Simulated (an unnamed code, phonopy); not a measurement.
# Grüneisen parameters and expansion of ZrS2 (P-3m1), part 4 of 4

Aim: how the vibrations of ZrS2 shift with volume, and the expansion that follows. The starting cell is a computed one from a database.

unnamed code; DFT PBEsol, scalar-relativistic, plane waves, PAW; PAW set soft_1.

So far. Step 15 (Phonons, V/V0 1.05): No mode is imaginary beyond numerical noise at the solved wavevectors. The highest zone-centre mode (no LO–TO term) moved by -0.2 % for a volume change of +5.0 %.

## 16. How the modes move with volume

This step: DFT PBEsol, scalar-relativistic, plane waves, PAW; PAW set soft_1 (phonopy 4.10.0).

This step gave:

```
share of modes with a negative Grüneisen parameter : 0.043
```

Mean Grüneisen, by row:

```csv
T (K),heat-capacity-weighted mean,root mean square
50,1.334,1.929
100,0.772,1.324
200,0.587,1.071
300,0.553,1.018
500,0.536,0.991
800,0.53,0.981
```

Mean mode Grueneisen parameter against wavenumber:

```csv
wavenumber (cm⁻¹),mean mode Grueneisen parameter
6,7.8
40,2.68
74,0.695
120,0.324
154,0.206
189,0.362
223,0.305
269,0.291
303,0.265
338,0.244
```

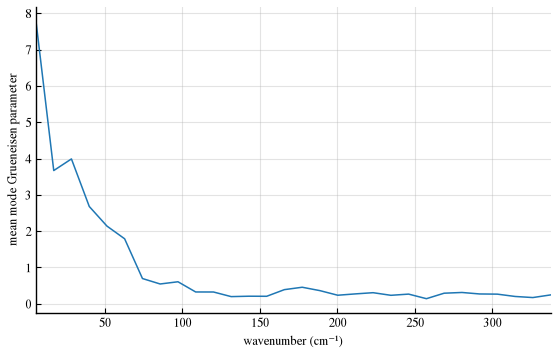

Mean mode Grueneisen parameter, plotted against wavenumber.

Volume series, by row:

```csv
V/V0,V (Å³/atom),pressure (GPa),E - E0 (meV/atom),gap (eV),zero-point energy (meV/atom),lowest on the path (cm⁻¹),highest at Gamma without the LO-TO term (cm⁻¹)
0.97,21.69,0.687,1.328,0.661,40.11,0,325.2
0.985,22.03,0.304,0.308,0.745,39.85,0,324
1,22.36,0.003,0,0.807,39.64,0,323.1
1.015,22.7,-0.217,0.232,0.865,39.47,0,322.6
1.03,23.04,-0.37,0.856,0.922,39.34,0,322.4
1.05,23.48,-0.494,2.073,0.945,39.23,0,322.5
```

The optical frequency at Gamma without the LO-TO term by V/V0:

```csv
V/V0,mode 4 (cm⁻¹),mode 6 (cm⁻¹),mode 8 (cm⁻¹),mode 9 (cm⁻¹)
0.9700,161,252,317,325
0.9850,159,251,315,324
1.0000,158,250,313,323
1.0150,157,250,311,323
1.0300,156,249,310,322
1.0500,156,249,309,323
```

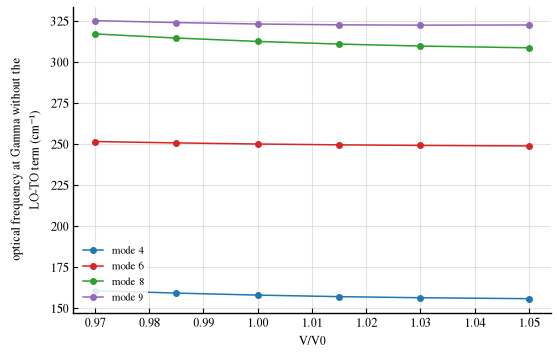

Optical frequency at Gamma without the LO-TO term, plotted against V/V0.

Grüneisen at points, by row, the first 40 of 41 rows:

```csv
point,branch,frequency (cm⁻¹),mode Grüneisen parameter
Γ,4,158,0.46
Γ,5,250,0.16
Γ,7,312.5,0.39
Γ,8,323.1,0.14
Γ,9,323.8,-0.03
M,1,49.7,3.47
M,2,119.2,0.47
M,3,183.3,0.76
M,4,191.6,0.12
M,5,244.7,0.35
M,6,246.8,0.18
M,7,271.6,0.4
M,8,323.2,0.15
M,9,324.9,0.35
K,1,63,1.46
K,2,176.4,0.24
K,4,237.6,0.4
K,6,242.8,0.31
K,7,298.4,0.35
K,9,310.7,0.12
A,1,23.1,7.81
A,3,42.3,11.13
A,4,162.3,0.65
A,6,248.9,0.09
A,8,310.3,0.16
A,9,343,0.28
L,1,45.4,2.75
L,2,121.8,0.43
L,3,179.4,0.55
L,4,192.5,0.07
L,5,243,0.45
L,6,246.6,0.22
L,7,274.7,0.46
L,8,317.8,0.26
L,9,326.1,0.24
H,1,60.9,1.12
H,2,177.1,0.31
H,4,237.3,0.34
H,6,242.2,0.33
H,7,298.1,0.39
```

## 17. Quasi-harmonic fit by phonopy

Numbers from this step:

* volume expansion coefficient at 300 K: 52.72 1e-6/K
* isothermal bulk modulus at 300 K: 14.54 GPa
* C_P at 300 K: 22.79 J/mol-atom/K
* Grüneisen parameter at 300 K: 0.465

Energy (each curve on its own zero) against volume; values in meV/atom:

```csv
volume (Å³/atom),static,F at 0 K,F at 300 K,F at 900 K
21.694,1.33,1.83,2.99,6.08
22.030,0.31,0.55,1.19,2.84
22.365,0,0.03,0.19,0.55
22.701,0.23,0.1,-0.17,-0.91
23.036,0.86,0.59,-0.04,-1.73
23.483,2.07,1.69,0.65,-2.04
```

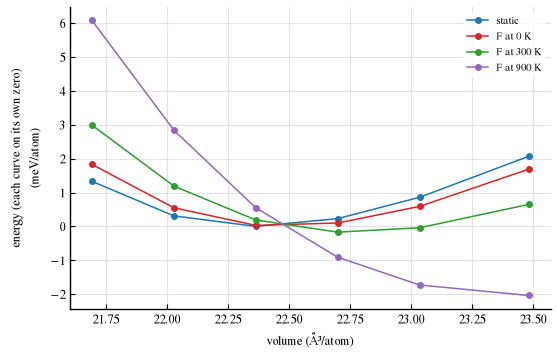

Energy (each curve on its own zero) against volume.

Phonopy-qha, vinet fit of F(V) at each temperature; no electronic free energy. Qha vinet, by row:

```csv
T (K),fitted volume (Å³/atom),alpha_V (1e-6/K),B_T (GPa),C_P (J/mol-atom/K),Grueneisen
100,22.54,41.89,15.86,12.42,0.7246
150,22.6,48.13,15.49,17.52,0.581
200,22.65,51.05,15.14,20.29,0.5226
250,22.71,52.32,14.83,21.85,0.4889
300,22.77,52.72,14.54,22.79,0.4649
350,22.83,52.59,14.29,23.4,0.4455
400,22.89,52.13,14.07,23.81,0.4286
450,22.95,51.43,13.87,24.1,0.4133
500,23.01,50.55,13.71,24.31,0.3991
550,23.07,49.53,13.57,24.47,0.3857
600,23.12,48.41,13.46,24.59,0.373
650,23.18,47.2,13.37,24.69,0.3609
700,23.23,45.93,13.31,24.77,0.3492
```

Volume expansion coefficient, phonopy-qha, Vinet against temperature:

```csv
temperature (K),"volume expansion coefficient, phonopy-qha, Vinet (1e-6/K)"
75,36.7
125,45.6
175,49.9
225,51.8
275,52.6
325,52.7
375,52.4
400,52.1
450,51.4
500,50.5
550,49.5
600,48.4
650,47.2
700,45.9
```

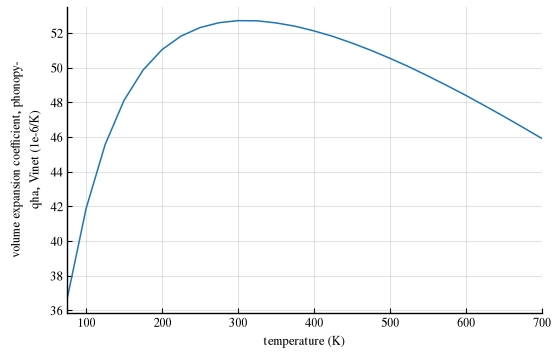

Volume expansion coefficient, phonopy-qha, Vinet, plotted against temperature.

The fit gives a volume expansion of 52.7 × 10⁻⁶/K at 300 K.

## 18. Summary of results

```json
{
 "volume expansion coefficient at 300 K": "52.72 1e-6/K",
 "isothermal bulk modulus at 300 K": "14.54 GPa",
 "C_P at 300 K": "22.79 J/mol-atom/K",
 "Grüneisen parameter at 300 K": "0.465",
 "mean mode Grüneisen parameter at 300 K": "0.553"
}
```

In words: Near room temperature ZrS2 expands by 52.7 × 10⁻⁶/K in volume by PBEsol, with C_P = 22.8 J/(mol K) per mole of atoms and B_T = 14.5 GPa. The table stops at 700 K because beyond it the fitted volume comes within 1 % of the largest computed cell, where the fit loses its support. C_P at room temperature is 91 % of the classical 3R an atom, so the stiffest modes are still partly frozen out. The heat-capacity-weighted Grüneisen parameter goes from 1.33 at 50 K to 0.53 at 800 K; 4 % of the modes stiffen on expansion. Weighting γ by the density of states and each mode's heat capacity at 300 K, modes below 110 cm⁻¹ give about 62 % of the sum of γC that drives the expansion, those up to 230 cm⁻¹ 16 % and the rest 22 %. Among the labelled points γ is largest for branch 3 at A (42.3 cm⁻¹, 11) and most negative for branch 9 at Γ (324 cm⁻¹, -0.03). The interpolation has no quadrupole term, so branches near the zone centre are less sure, since this crystal has sites that are not centres of inversion. The PAW files were made for PBE and are used here under another functional, for which the program regenerates the frozen cores.

Measured cost of this study's runs, whether or not they are used above (unnamed code, PBEsol, ZrS2, 3 atoms, cutoff 420 eV), all on 1 × NVIDIA GB200 (shared by up to 2 runs) with 18 threads of Arm Neoverse V2, shared host:

| run | k-mesh | q-mesh | runs | wall time |
| --- | --- | --- | --- | --- |
| SCF | 6×6×4 | – | 1 | 0.93 s |
| cell relaxation | 9×9×6 | – | 7 | 1.8 to 4.5 s each |
| DFPT phonons | 9×9×6 | 3×3×2 | 6 | 11 to 13 s each |

[Logs are printed without paths, hosts, clocks, repeated set-up lines and the standing remarks that a program may print on its own settings, such as how far it seeks lower states.]

[Hosts, paths, dates, database ids (printed as entryN), source tags and the programs' standing remarks are cut or masked in the printed files.]

[A step with changed settings may run another functional than the one named; its input shows which.]

[Of the runs on displaced cells, only some may be shown.]
